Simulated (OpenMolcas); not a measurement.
**Multiconfigurational calculation, with input and output: Ta³⁺**

System: Ta³⁺.
Method: state-averaged SS-CASPT2, IPEA shift 0.15, imaginary shift 0.25 hartree, closed shells 4f 5s 5p correlated, active space 2 electrons in the shell 5d, basis ANO-RCC-VDZP, X2C scalar Hamiltonian, spin-orbit coupling by RASSI with atomic mean-field integrals (OpenMolcas).

Summary:

- outcome: converged; degenerate states are split by up to 347 cm⁻¹
- lowest level: 5d² ³F₂
- first excited level: 5d² ³F₃, 5,431 cm⁻¹
- energy of the lowest spin-free term: −15600.77631 hartree
- energy of the lowest spin-orbit level: −15600.80725 hartree
- CASPT2 correlation energy: −0.8514 hartree
- largest spread among components of a term: 346.7 cm⁻¹
- lowest reference weight: 0.909
- hardware: 1 thread of Intel Xeon (Sapphire Rapids), 256 GiB of memory available, shared host
- wall time: 4.5 s

Notes:

The components of ¹G, which symmetry makes degenerate, are split by 347 cm⁻¹ in CASPT2, and those of 1 more by over 50 cm⁻¹. This is an artefact; the levels of such states rest on averages and are uncertain by about as much. The run is of multi-state type; this report uses its single-state energies. To bear in mind: small basis contracted for the neutral atom, rough for a high charge; only configurations of the active space are included; spin-free states above about 34,000 cm⁻¹ are left out of the spin-orbit step.

Input:
```
&GATEWAY
Coord
1

Ta 0.0 0.0 0.0
Basis=ANO-RCC-VDZP
Group=XYZ
NoMove
AngMom=0.0 0.0 0.0
AMFI
RX2C
&SEWARD
&RASSCF
FileOrb=start.orb
Symmetry=1
Spin=3
nActEl=2 0 0
Inactive=15 19
Ras2=5 0
CIRoot=10 10 1
SDav=10
CIMx=300
Iter=120 100
PrWF=0.3
OrbListing=Nothing
MaxOrb=0
Atom
>>> COPY $Project.JobIph JOB001
&RASSCF
FileOrb=start.orb
Symmetry=1
Spin=1
nActEl=2 0 0
Inactive=15 19
Ras2=5 0
CIRoot=15 15 1
SDav=15
CIMx=300
Iter=120 100
PrWF=0.3
OrbListing=Nothing
MaxOrb=0
Atom
>>> COPY $Project.JobIph JOB002
&RASSI
NrOfJobIphs=2 10 14
1 2 3 4 5 6 7 8 9 10
1 2 3 4 5 6 7 8 9 10 11 12 13 14
IphNames
JOB001
JOB002
EJob
SpinOrbit
DIPRint=1.0
SOCoupling=1000.0
Subsets=2
MEES
Property=10
'ANGMOM' 1 'ANGMOM' 2 'ANGMOM' 3 'MLTPL  1' 1 'MLTPL  1' 2 'MLTPL  1' 3
'AMFI' 1 'AMFI' 2 'AMFI' 3 'MLTPL  2' 6
SOProperty=3
'ANGMOM' 1 'ANGMOM' 2 'ANGMOM' 3
>>> COPY JOB001 $Project.JobIph
&CASPT2
Multistate=10 1 2 3 4 5 6 7 8 9 10
Frozen=14 9
IPEA=0.15
Imaginary=0.25
MaxIter=60
WThr=0.0 0.3 0.05
PrWF=0.5
NoMix
>>> COPY JOB002 $Project.JobIph
&CASPT2
Multistate=14 1 2 3 4 5 6 7 8 9 10 11 12 13 14
Frozen=14 9
IPEA=0.15
Imaginary=0.25
MaxIter=60
WThr=0.0 0.3 0.05
PrWF=0.5
NoMix
```

The file start.orb holds starting orbitals from an earlier step. A driver script formed the levels outside the program, from RASSI's spin-orbit matrix and the CASPT2 energies (for multi-state variants, the effective Hamiltonian), averaged over the components of each term or state. The log and the time are those of the CASPT2 step.

Launched with:
```bash
OMP_NUM_THREADS=1 MOLCAS_MEM=2252 MOLCAS_PROJECT=a pymolcas a.inp > a.log  # once for each step of the input, in one work folder
```

Output (extracts):
```
--- CASPT2 ---
Orbital specifications:
      -----------------------

      Symmetry species                           1   2
                                                ag  au
      Frozen orbitals                           14   9
      Inactive orbitals                          1  10
      Active orbitals                            5   0
      Secondary orbitals                        16  13
      Deleted orbitals                           0   0
      Number of basis functions                 36  32
Type of calculation                        MS-CASPT2
      Fock operator                              state-specific
      IPEA shift                                 0.15
      Real shift                                 0.00
      Imaginary shift                            0.25
      The input orbitals will be transformed to quasi-canonical
Reference energy:      -15599.9249286320
      E2 (Non-variational):      -0.8502796934
      Shift correction:          -0.0008384242
      E2 (Variational):          -0.8511181176
      Total energy:          -15600.7760467496
      Residual norm:              0.0000008896
      Reference weight:           0.91443
      Contributions to the CASPT2 correlation energy
      Active & Virtual Only:         -0.0022355419
      One Inactive Excited:          -0.0790341236
      Two Inactive Excited:          -0.7690100279
Reference energy:      -15599.9249286320
      E2 (Non-variational):      -0.8507845244
      Shift correction:          -0.0008437799
      E2 (Variational):          -0.8516283043
      Total energy:          -15600.7765569363
      Residual norm:              0.0000000543
      Reference weight:           0.91425
      Contributions to the CASPT2 correlation energy
      Active & Virtual Only:         -0.0022704376
      One Inactive Excited:          -0.0792721037
      Two Inactive Excited:          -0.7692419831
::    CASPT2 Root  1     Total energy: -15600.77604675
::    CASPT2 Root  2     Total energy: -15600.77655694
::    CASPT2 Root  3     Total energy: -15600.77601774
::    CASPT2 Root  4     Total energy: -15600.77575938
::    CASPT2 Root  5     Total energy: -15600.77619917
::    CASPT2 Root  6     Total energy: -15600.77644520
::    CASPT2 Root  7     Total energy: -15600.77716308
::    CASPT2 Root  8     Total energy: -15600.73486382
::    CASPT2 Root  9     Total energy: -15600.73486382
::    CASPT2 Root 10     Total energy: -15600.73486382
::    MS-CASPT2 Root  1     Total energy: -15600.77719381
::    MS-CASPT2 Root  2     Total energy: -15600.77690309
::    MS-CASPT2 Root  3     Total energy: -15600.77635298
::    MS-CASPT2 Root  4     Total energy: -15600.77628836
::    MS-CASPT2 Root  5     Total energy: -15600.77608511
::    MS-CASPT2 Root  6     Total energy: -15600.77580173
::    MS-CASPT2 Root  7     Total energy: -15600.77557520
::    MS-CASPT2 Root  8     Total energy: -15600.73486113
::    MS-CASPT2 Root  9     Total energy: -15600.73486103
::    MS-CASPT2 Root 10     Total energy: -15600.73485728
--- CASPT2 ---
Orbital specifications:
      -----------------------

      Symmetry species                           1   2
                                                ag  au
      Frozen orbitals                           14   9
      Inactive orbitals                          1  10
      Active orbitals                            5   0
      Secondary orbitals                        16  13
      Deleted orbitals                           0   0
      Number of basis functions                 36  32
Type of calculation                        MS-CASPT2
      Fock operator                              state-specific
      IPEA shift                                 0.15
      Real shift                                 0.00
      Imaginary shift                            0.25
      The input orbitals will be transformed to quasi-canonical
Reference energy:      -15599.8840453237
      E2 (Non-variational):      -0.8584907909
      Shift correction:          -0.0027509507
      E2 (Variational):          -0.8612417416
      Total energy:          -15600.7452870653
      Residual norm:              0.0000000387
      Reference weight:           0.90868
      Contributions to the CASPT2 correlation energy
      Active & Virtual Only:         -0.0083661960
      One Inactive Excited:          -0.0770453003
      Two Inactive Excited:          -0.7730792945
Reference energy:      -15599.8840453237
      E2 (Non-variational):      -0.8584913701
      Shift correction:          -0.0027509635
      E2 (Variational):          -0.8612423336
      Total energy:          -15600.7452876573
      Residual norm:              0.0000000388
      Reference weight:           0.90868
      Contributions to the CASPT2 correlation energy
      Active & Virtual Only:         -0.0083662086
      One Inactive Excited:          -0.0770461506
      Two Inactive Excited:          -0.7730790109
::    CASPT2 Root  1     Total energy: -15600.74528707
::    CASPT2 Root  2     Total energy: -15600.74528766
::    CASPT2 Root  3     Total energy: -15600.74528802
::    CASPT2 Root  4     Total energy: -15600.74529251
::    CASPT2 Root  5     Total energy: -15600.74529282
::    CASPT2 Root  6     Total energy: -15600.71788720
::    CASPT2 Root  7     Total energy: -15600.71686007
::    CASPT2 Root  8     Total energy: -15600.71721221
::    CASPT2 Root  9     Total energy: -15600.71758982
::    CASPT2 Root 10     Total energy: -15600.71769285
::    CASPT2 Root 11     Total energy: -15600.71630744
::    CASPT2 Root 12     Total energy: -15600.71739487
::    CASPT2 Root 13     Total energy: -15600.71716140
::    CASPT2 Root 14     Total energy: -15600.71687027
::    MS-CASPT2 Root  1     Total energy: -15600.74533563
::    MS-CASPT2 Root  2     Total energy: -15600.74530512
::    MS-CASPT2 Root  3     Total energy: -15600.74528787
::    MS-CASPT2 Root  4     Total energy: -15600.74528097
::    MS-CASPT2 Root  5     Total energy: -15600.74526282
::    MS-CASPT2 Root  6     Total energy: -15600.71805993
::    MS-CASPT2 Root  7     Total energy: -15600.71780854
::    MS-CASPT2 Root  8     Total energy: -15600.71757319
::    MS-CASPT2 Root  9     Total energy: -15600.71740113
::    MS-CASPT2 Root 10     Total energy: -15600.71722006
::    MS-CASPT2 Root 11     Total energy: -15600.71710994
::    MS-CASPT2 Root 12     Total energy: -15600.71694222
::    MS-CASPT2 Root 13     Total energy: -15600.71668865
::    MS-CASPT2 Root 14     Total energy: -15600.71614816
```

Spin-orbit levels, grouped by J and assigned:

```
Configuration  Level  E (cm⁻¹)  LS purity (%)  Landé g
          5d²    ³F₂         0             90    0.702
          5d²    ³F₃     5,431            100    1.084
          5d²    ³F₄    10,120             93    1.233
          5d²    ¹D₂    12,200             57    1.143
          5d²    ³P₀    13,170            100        –
          5d²    ³P₁    14,530            100    1.501
          5d²    ³P₂    20,000             65    1.323
          5d²    ¹G₄    20,500             93    1.018
```

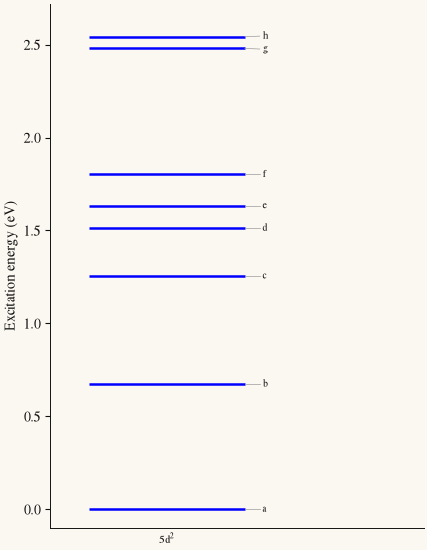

*The lowest computed levels of Ta³⁺, 8 of them lettered.*

a: 5d² ³F₂ at 0; b: 5d² ³F₃ at 0.673 eV; c: 5d² ³F₄ at 1.25 eV; d: 5d² ¹D₂ at 1.51 eV; e: 5d² ³P₀ at 1.63 eV; f: 5d² ³P₁ at 1.80 eV; g: 5d² ³P₂ at 2.48 eV; h: 5d² ¹G₄ at 2.54 eV.
